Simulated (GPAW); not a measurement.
# Angle-resolved view of monolayer T-SnS2, strain -1 %

Aim: the bands that angle-resolved photoemission would see on monolayer T-SnS2, strain -1 %, and the vacuum level. Spin–orbit coupling is left out of the bands unless a step names it.

Main program and level: GPAW 26.7.0; DFT, PBEsol, PAW datasets of GPAW, plane waves, scalar-relativistic.

### Step 1. Set-up

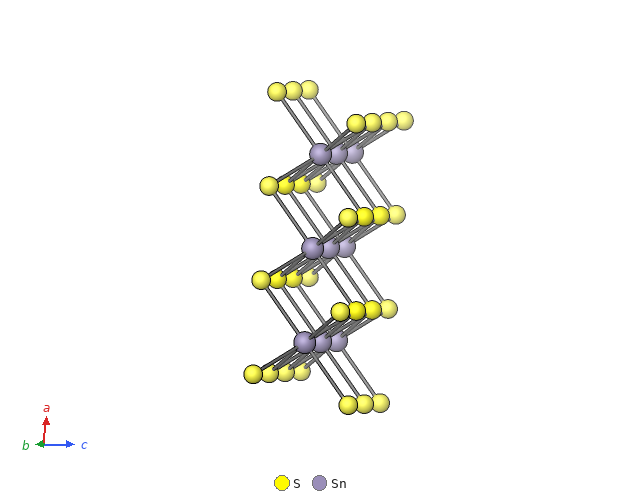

The starting structure, seen from the side, with the c axis across the page (sulfur yellow, tin purple). 2×2×1 cells are drawn. Some periodic images of atoms are drawn too.

The cell holds 3 atoms: 2 S and 1 Sn. Cell: a = 3.603 Å, b = 3.603 Å, c = 17.934 Å, α = 90.0°, β = 90.0°, γ = 120.0°. It derives from SnS2. How the cell was made: sheets cut from a layered crystal; 1 sheet; biaxial strain (%): -1. Regions: L1, 1 atom (1 S); L2, 1 atom (1 Sn); L3, 1 atom (1 S). Vacuum lies along c.

Structure file:

```xyz
3
Lattice="3.6026 0.0000 0.0000 -1.8013 3.1200 0.0000 0.0000 0.0000 17.9340" Properties=species:S:1:pos:R:3
S     0.0000    2.0800   10.4340
Sn    0.0000    0.0000    8.9670
S     1.8013    1.0400    7.5000
```

### Step 2. Relaxing the atoms

Levels and vacuum steps follow bond lengths, so the atoms are relaxed first.

The input, run.py:

```python
import json
import numpy as np
from ase import Atoms
from ase.parallel import paropen
from gpaw import GPAW, PW, FermiDirac, Mixer, MixerDif, setup_paths
from ase.constraints import FixAtoms
from ase.optimize import BFGS

setup_paths.insert(0, '.')
atoms = Atoms(['S', 'Sn', 'S'],
              cell=[[3.60261, 0.0, 0.0], [-1.801305, 3.119952, 0.0], [0.0, 0.0, 17.934]],
              scaled_positions=[[0.333333, 0.666667, 0.5818], [0.0, 0.0, 0.5], [0.666667, 0.333333, 0.4182]],
              pbc=(True, True, True))
params = dict(mode=PW(420),
              xc='PBEsol',
              kpts={'size': (6, 6, 1), 'gamma': True},
              occupations=FermiDirac(0.02),
              nbands=-8,
              maxiter=200,
              txt='gs.txt',
              mixer=Mixer(0.05, 8, 80))
atoms.calc = calc = GPAW(**params)
opt = BFGS(atoms, trajectory='relax.traj', logfile='relax.log')
done = opt.run(fmax=0.03, steps=45)
atoms.get_potential_energy()
ef = calc.get_fermi_level()
nk, ns = len(calc.get_ibz_k_points()), calc.get_number_of_spins()
out = dict(free=atoms.get_potential_energy(force_consistent=True), ef=ef, nel=calc.get_number_of_electrons(), cell=atoms.cell[:], frac=atoms.get_scaled_positions(wrap=False),
           eig=[[calc.get_eigenvalues(k, s) for k in range(nk)] for s in range(ns)], forces=atoms.get_forces(apply_constraint=False), done=bool(done))
out['v'] = calc.get_electrostatic_potential().mean(axis=(0, 1))
with paropen('out.json', 'w') as f:
    json.dump(out, f, default=lambda a: a.tolist())
```

The run is started by

```bash
gpaw-setup -f PBEsol S > setup.log
gpaw-setup -f PBEsol Sn > setup.log
OMP_NUM_THREADS=1 mpirun -n 2 gpaw python run.py > run.log
```

Numbers of over 12 decimals in the logs are rounded to 6 here.

Log:

```text
__  _  _
 | _ |_)|_||  |
 |__||  | ||/\| - 26.7.0

units:  Angstrom and eV
cores:  2
OpenMP: True

Versions:

Paths:
        _gpaw.cpython-312-x86_64-linux-gnu.so

Git-hashes:

OMP_NUM_THREADS: 1

Environment variables:
  GPAW_CPUPY:          False
  GPAW_DEBUG:          False
  GPAW_MPI_BACKEND:    cgpaw
  GPAW_MPI_OPTIONS:    None
  GPAW_NO_C_EXTENSION: False
  GPAW_NO_GPU_MPI:     False
  GPAW_TRACE:          False
  GPAW_USE_GPUS:       False

Input parameters:
  mode=PW(ecut=420.0),
  kpts=MonkhorstPack(size=(6, 6, 1), gamma=True),
  maxiter=200,
  mixer=Pulay(name='pulay', nmaxold=8, beta=0.05, weight=80, sigma=0.015, g_ss=None),
  nbands=-8,
  occupations=Occupations(name='fermi-dirac', width=0.02, fixmagmom=False),
  xc=XC(name='PBEsol')

Diagonalizing LCAO Hamiltonian
Converting LCAO to pw mode

         S

       Sn
            S

Atoms  # Å, Bohr magnetons
|   | symbol |         x |        y |         z |    initial magnetic moments |
|---|--------|-----------|----------|-----------|-----------------------------|
| 0 |      S | -0.000002 | 2.079969 | 10.434001 | ( 0.0000,  0.0000,  0.0000) |
| 1 |     Sn |  0.000000 | 0.000000 |  8.967000 | ( 0.0000,  0.0000,  0.0000) |
| 2 |      S |  1.801307 | 1.039983 |  7.499999 | ( 0.0000,  0.0000,  0.0000) |

Unit cell  # Å
| periodic |         x |        y |         z |   lengths |     angles |
|----------|-----------|----------|-----------|-----------|------------|
|      yes |  3.602610 | 0.000000 |  0.000000 |  3.602610 |  90.000000 |
|      yes | -1.801305 | 3.119952 |  0.000000 |  3.602610 |  90.000000 |
|      yes |  0.000000 | 0.000000 | 17.934000 | 17.934000 | 119.999998 |

Number of symmetries: 2
Symmetry operations  # r_c * U_cc + t_c -> r_c
|   | kind |            matrix            |
|---|------|------------------------------|
| 0 |  E   |  1, 0, 0,  0, 1, 0,  0, 0, 1 |
| 1 |  i   | -1, 0, 0,  0,-1, 0,  0, 0,-1 |

BZ-sampling:
  Number of BZ points: 36
  Number of IBZ points: 20

  Monkhorst-Pack size: [6, 6, 1]
  Monkhorst-Pack shift: [0.083333, 0.083333, 0.0]

K-points  # in reciprocal-cell coordinates
|     |                                coordinates |     weight |
|-----|--------------------------------------------|------------|
|   0 | (  0.00000000,   0.00000000,   0.00000000) | 0.02777778 |
|   1 | (  0.00000000,   0.16666667,   0.00000000) | 0.05555556 |
|   2 | (  0.00000000,   0.33333333,   0.00000000) | 0.05555556 |
|   3 | (  0.00000000,   0.50000000,   0.00000000) | 0.02777778 |
|   4 | (  0.16666667,  -0.33333333,   0.00000000) | 0.05555556 |
|   5 | (  0.16666667,  -0.16666667,   0.00000000) | 0.05555556 |
|   6 | (  0.16666667,   0.00000000,   0.00000000) | 0.05555556 |
|   7 | (  0.16666667,   0.16666667,   0.00000000) | 0.05555556 |
|   8 | (  0.16666667,   0.33333333,   0.00000000) | 0.05555556 |
|   9 | (  0.16666667,   0.50000000,   0.00000000) | 0.05555556 |
| ... |                                            |            |
|  19 | (  0.50000000,   0.50000000,   0.00000000) | 0.02777778 |

Plane wave coefficients: 3984
Cutoff: 420.0 eV

Spin-components: 1 (collinear spins)
Bands:           21
Projectors:      16
Spin-degeneracy: 2
Datatype:        complex128

  Storage: CPU
  Wave functions: 26_120_640 bytes (13_060_320 per core)
  Projectors: 28_608_320 bytes (14_304_160 per core)

Parallelization:
  kpt:    2
  domain: 1
  band:   1

Density:
  Valence electrons: 26.0
  Components: 1
  Grid points: [18 18 90]
  Charge: 0.0  # |e|

Potential:
  Grid points: [18 18 90]

species:
  S:
    name:    Sulfur
    Z:       16.0
    valence: 6
    core:    10
    charge:  0.0  # [|e|]
    compensation charges:
      type: gauss
      rc: 0.24  # [Å]
      lmax: 2
    cutoffs:
      filter: 1.77  # [Å]
      core: 1.66  # [Å]
    projectors
    | kind |    occ | energy [eV] | rcut [Å] |
    |------|--------|-------------|----------|
    |   3s |  2.000 |     -17.192 |    0.974 |
    |   3p |  4.000 |      -6.978 |    0.979 |
    |    s |        |      10.020 |    0.974 |
    |    p |        |      20.234 |    0.979 |
    |    d |        |       0.000 |    0.900 |

    Using partial waves for S as LCAO basis

  Sn:
    name:    Tin
    Z:       50.0
    valence: 14
    core:    36
    charge:  0.0  # [|e|]
    compensation charges:
      type: gauss
      rc: 0.38  # [Å]
      lmax: 2
    cutoffs:
      filter: 2.23  # [Å]
      core: 2.35  # [Å]
    projectors
    | kind |    occ | energy [eV] | rcut [Å] |
    |------|--------|-------------|----------|
    |   5s |  2.000 |     -10.584 |    1.201 |
    |   5p |  2.000 |      -3.711 |    1.270 |
    |   4d | 10.000 |     -25.798 |    1.185 |
    |    s |        |      16.628 |    1.201 |
    |    p |        |      23.501 |    1.270 |
    |    d |        |       1.413 |    1.185 |

    Using partial waves for Sn as LCAO basis

Reference energy: -189616.302005  # eV

eigensolver:
  PPCG
  Converge bands: occupied
  niter=2

density mixing:
  Pulay-Mixer
  Linear mixing parameters: 0.05
  Old densities: 8
  Fourier metric: weight=80, sigma=0.015

occupation numbers:
  Fermi-Dirac:
    width: 0.0200  # eV

poisson solver:
  ecut: 3360.0  # eV

xc functional:
  name: PBEsol with 2 nearest neighbor stencil

Initialization done in: 2.712 s

convergence criteria:
- Maximum [total energy] change in last 3 cyles: 0.0005 eV / valence electron
- Maximum integral of absolute [dens]ity change: 0.0001 electrons / valence electron
- Maximum integral of absolute [eigenst]ate change: 4e-08 eV^2 / valence electron
maximum number of iterations: 200

SCF iterations
|iter     |     time |      energy | eigst |  dens |
|---------|----------|-------------|-------|-------|
|iter:   1|          |  -14.753053 | +0.17 |       |
|iter:   2|          |  -14.681853 | -1.49 | -1.16 |
|iter:   3|          |  -14.371692 | -1.87 | -1.20 |
|iter:   4|          |  -14.341627 | -2.43 | -1.45 |
|iter:   5|          |  -14.325226 | -2.57 | -1.60 |
|iter:   6|          |  -14.334188 | -2.74 | -1.93 |
|iter:   7|          |  -14.321310c| -3.10 | -2.06 |
|iter:   8|          |  -14.321362c| -4.60 | -3.00 |
|iter:   9|          |  -14.321377c| -5.21 | -3.05 |
|iter:  10|          |  -14.321350c| -5.52 | -3.26 |
|iter:  11|          |  -14.321353c| -6.44 | -3.78 |
|iter:  12|          |  -14.321354c| -7.29 | -4.19c|
|iter:  13|          |  -14.321354c| -7.64c| -4.35c|

Converged in 13 steps
SCF loop duration: 16.964 s (1.305 s/step)
Energy contributions relative to reference atoms: (reference = -189616.302005)

Energy contributions:
  Kinetic:          23.894918
[...]
|iter:   2|          |  -14.323351c| -5.92 | -2.94 |
|iter:   3|          |  -14.322901c| -4.63 | -3.02 |
|iter:   4|          |  -14.322885c| -6.46 | -3.41 |
|iter:   5|          |  -14.322800c| -5.82 | -3.55 |
|iter:   6|          |  -14.322796c| -6.40 | -3.70 |
|iter:   7|          |  -14.322794c| -7.06 | -3.94 |
|iter:   8|          |  -14.322794c| -7.53c| -4.22c|

Converged in 8 steps
SCF loop duration: 11.465 s (1.433 s/step)
Energy contributions relative to reference atoms: (reference = -189616.302005)

Energy contributions:
  Kinetic:          23.538338
  Coulomb:         -21.302991
  Zero:              0.043424
  External:          0.000000
  Xc:              -16.601565
  Entropy:          -0.000000
  Spinorbit:         0.000000
  ----------------------------
  Free energy:     -14.322794
  Extrapolated:    -14.322794

dipole moment: (-5.998535, -10.389768, 0.000189)  # |e|*Ang

Fermi level: -1.966
Eigenvalues  # (at kpt = [0.000, 0.000, 0.000])
| band index |      eig [eV] | occ [0-2] |
|------------|---------------|-----------|
[...]
|        ... |               |           |
[...]
Gap: 1.569 eV
Transition (v -> c):
  (s=0, k=5, n=12, [0.17, -0.17, 0.00]) -> (s=0, k=16, n=13, [0.50, 0.00, 0.00])
Direct/indirect transitions are different
Direct gap: 1.858 eV
Transition at: (s=0, k=16, n=12, [0.50, 0.00, 0.00])

Forces  # eV/Ang
|        x |        y |        z |
|----------|----------|----------|
|  0.00001 | -0.00001 |  0.18957 |  # S    0
|  0.00000 |  0.00000 |  0.00000 |  # Sn   1
| -0.00001 |  0.00001 | -0.18957 |  # S    2

Force computation time: 0.094  # s

         S

       Sn
            S

Atoms  # Å, Bohr magnetons
|   | symbol |         x |         y |         z |    initial magnetic moments |
|---|--------|-----------|-----------|-----------|-----------------------------|
| 0 |      S | -0.000001 |  2.079969 | 10.450387 | ( 0.0000,  0.0000,  0.0000) |
| 1 |     Sn |  0.000000 | -0.000000 |  8.967000 | ( 0.0000,  0.0000,  0.0000) |
| 2 |      S |  1.801306 |  1.039983 |  7.483613 | ( 0.0000,  0.0000,  0.0000) |

Unit cell  # Å
| periodic |         x |        y |         z |   lengths |     angles |
|----------|-----------|----------|-----------|-----------|------------|
|      yes |  3.602610 | 0.000000 |  0.000000 |  3.602610 |  90.000000 |
|      yes | -1.801305 | 3.119952 |  0.000000 |  3.602610 |  90.000000 |
|      yes |  0.000000 | 0.000000 | 17.934000 | 17.934000 | 119.999998 |

Initialization done in: 0.281 s

convergence criteria:
- Maximum [total energy] change in last 3 cyles: 0.0005 eV / valence electron
- Maximum integral of absolute [dens]ity change: 0.0001 electrons / valence electron
- Maximum integral of absolute [eigenst]ate change: 4e-08 eV^2 / valence electron
maximum number of iterations: 200

SCF iterations
|iter     |     time |      energy | eigst |  dens |
|---------|----------|-------------|-------|-------|
|iter:   1|          |  -14.336408 | -3.07 |       |
|iter:   2|          |  -14.334009 | -4.74 | -2.35 |
|iter:   3|          |  -14.327331c| -3.46 | -2.43 |
|iter:   4|          |  -14.327073c| -5.27 | -2.83 |
|iter:   5|          |  -14.325850c| -4.65 | -2.98 |
|iter:   6|          |  -14.325791c| -5.23 | -3.11 |
|iter:   7|          |  -14.325755c| -5.89 | -3.41 |
|iter:   8|          |  -14.325751c| -6.45 | -3.65 |
|iter:   9|          |  -14.325751c| -7.92c| -4.38c|

Converged in 9 steps
SCF loop duration: 12.466 s (1.385 s/step)
Energy contributions relative to reference atoms: (reference = -189616.302005)

Energy contributions:
  Kinetic:          22.384812
  Coulomb:         -20.381985
  Zero:              0.047500
  External:          0.000000
  Xc:              -16.376078
  Entropy:           0.000000
  Spinorbit:         0.000000
  ----------------------------
  Free energy:     -14.325751
  Extrapolated:    -14.325751

dipole moment: (-5.998951, -10.390488, 0.000288)  # |e|*Ang

Fermi level: -2.166
Eigenvalues  # (at kpt = [0.000, 0.000, 0.000])
| band index |      eig [eV] | occ [0-2] |
|------------|---------------|-----------|
[...]
|        ... |               |           |
[...]
Gap: 1.529 eV
Transition (v -> c):
  (s=0, k=5, n=12, [0.17, -0.17, 0.00]) -> (s=0, k=16, n=13, [0.50, 0.00, 0.00])
Direct/indirect transitions are different
Direct gap: 1.826 eV
Transition at: (s=0, k=19, n=12, [0.50, 0.50, 0.00])

Forces  # eV/Ang
|        x |        y |        z |
|----------|----------|----------|
|  0.00000 | -0.00000 |  0.03824 |  # S    0
|  0.00000 |  0.00000 |  0.00000 |  # Sn   1
| -0.00000 |  0.00000 | -0.03824 |  # S    2

Force computation time: 0.115  # s

         S

       Sn
            S

Atoms  # Å, Bohr magnetons
|   | symbol |         x |         y |         z |    initial magnetic moments |
|---|--------|-----------|-----------|-----------|-----------------------------|
| 0 |      S | -0.000001 |  2.079968 | 10.453662 | ( 0.0000,  0.0000,  0.0000) |
| 1 |     Sn |  0.000000 | -0.000000 |  8.967000 | ( 0.0000,  0.0000,  0.0000) |
| 2 |      S |  1.801306 |  1.039984 |  7.480338 | ( 0.0000,  0.0000,  0.0000) |

Unit cell  # Å
| periodic |         x |        y |         z |   lengths |     angles |
|----------|-----------|----------|-----------|-----------|------------|
|      yes |  3.602610 | 0.000000 |  0.000000 |  3.602610 |  90.000000 |
|      yes | -1.801305 | 3.119952 |  0.000000 |  3.602610 |  90.000000 |
|      yes |  0.000000 | 0.000000 | 17.934000 | 17.934000 | 119.999998 |

Initialization done in: 0.308 s

convergence criteria:
- Maximum [total energy] change in last 3 cyles: 0.0005 eV / valence electron
- Maximum integral of absolute [dens]ity change: 0.0001 electrons / valence electron
- Maximum integral of absolute [eigenst]ate change: 4e-08 eV^2 / valence electron
maximum number of iterations: 200

SCF iterations
|iter     |     time |      energy | eigst |  dens |
|---------|----------|-------------|-------|-------|
|iter:   1|          |  -14.326575c| -4.26 |       |
|iter:   2|          |  -14.326417c| -5.94 | -2.94 |
|iter:   3|          |  -14.325981c| -4.63 | -3.02 |
|iter:   4|          |  -14.325964c| -6.46 | -3.42 |
|iter:   5|          |  -14.325886c| -5.85 | -3.58 |
|iter:   6|          |  -14.325881c| -6.48 | -3.71 |
|iter:   7|          |  -14.325880c| -7.15 | -3.98 |
|iter:   8|          |  -14.325879c| -7.60c| -4.24c|

Converged in 8 steps
SCF loop duration: 12.503 s (1.563 s/step)
Energy contributions relative to reference atoms: (reference = -189616.302005)

Energy contributions:
  Kinetic:          22.139405
  Coulomb:         -20.192227
  Zero:              0.048404
  External:          0.000000
  Xc:              -16.321462
  Entropy:          -0.000000
  Spinorbit:         0.000000
  ----------------------------
  Free energy:     -14.325879
  Extrapolated:    -14.325879

dipole moment: (-5.999049, -10.390659, 0.000183)  # |e|*Ang

Fermi level: -2.166
Eigenvalues  # (at kpt = [0.000, 0.000, 0.000])
| band index |      eig [eV] | occ [0-2] |
|------------|---------------|-----------|
[...]
|        ... |               |           |
[...]
|         13 |        -0.313 |     0.000 |
|         14 |         0.916 |     0.000 |
|         15 |         2.568 |     0.000 |
|         16 |         2.568 |     0.000 |
|         17 |         3.372 |     0.000 |
|         18 |         3.528 |     0.000 |
|         19 |         4.417 |     0.000 |
|         20 |         5.686 |     0.000 |

Gap: 1.518 eV
Transition (v -> c):
  (s=0, k=5, n=12, [0.17, -0.17, 0.00]) -> (s=0, k=16, n=13, [0.50, 0.00, 0.00])
Direct/indirect transitions are different
Direct gap: 1.818 eV
Transition at: (s=0, k=19, n=12, [0.50, 0.50, 0.00])

Forces  # eV/Ang
|        x |        y |        z |
|----------|----------|----------|
|  0.00000 | -0.00000 |  0.00009 |  # S    0
|  0.00000 |  0.00000 |  0.00000 |  # Sn   1
| -0.00000 |  0.00000 | -0.00009 |  # S    2

Force computation time: 0.112  # s
```

Wall time 60 s (2 MPI ranks of Intel Xeon at 2.80GHz (Skylake/Cascade Lake), shared host); 1.9 min of CPU time.

Step by step:

```tsv
step	energy less that of the first step (eV)	largest force (eV/Å)
1	0.0000	0.2396
2	-0.0014	0.1896
3	-0.0044	0.0382
4	-0.0045	0.0001
```

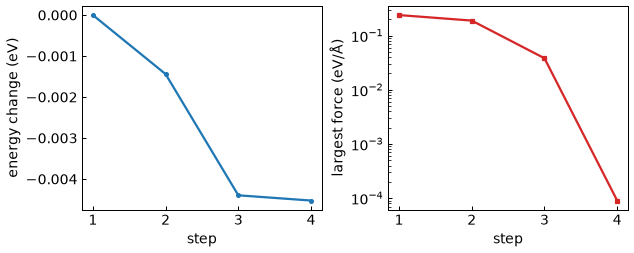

Energy and largest force along the relaxation.

The atoms that moved most (Å):

```tsv
atom	dx	dy	dz	length
S1	0.000	0.000	0.020	0.020
S3	0.000	0.000	-0.020	0.020
```

The relaxed structure:

```xyz
3
Lattice="3.6026 0.0000 0.0000 -1.8013 3.1200 0.0000 0.0000 0.0000 17.9340" Properties=species:S:1:pos:R:3
S     0.0000    2.0800   10.4537
Sn    0.0000    0.0000    8.9670
S     1.8013    1.0400    7.4803
```

A gap read on the k-mesh alone can miss the band edges.

This step gave:

```yaml
free_energy: -14.33 eV
fermi_energy: -2.166 eV
gap_on_the_k_mesh: 1.518 eV
ionisation_potential_upper_face: 6.667 eV
upper_vacuum_level_less_the_lowest_empty_level_kohn_sham_affinity: 5.149 eV
ionisation_potential_lower_face: 6.667 eV
```

The relaxation ends 1.5 meV an atom lower, with a reported largest force of 9.0e-5 eV/Å.

(Part 1 of 2 ends here.)

[Logs are printed without paths, hosts, clocks, repeated set-up lines and the standing remarks that a program may print on its own settings, such as how far it seeks lower states.]

[Hosts, paths, dates, database ids (printed as entryN), source tags and the programs' standing remarks are cut or masked in the printed files.]

[Maps of the electrostatic potential energy from the unnamed code leave out the sawtooth potential of an applied field or a dipole correction, so their vacuum need not be flat; work functions include it.]
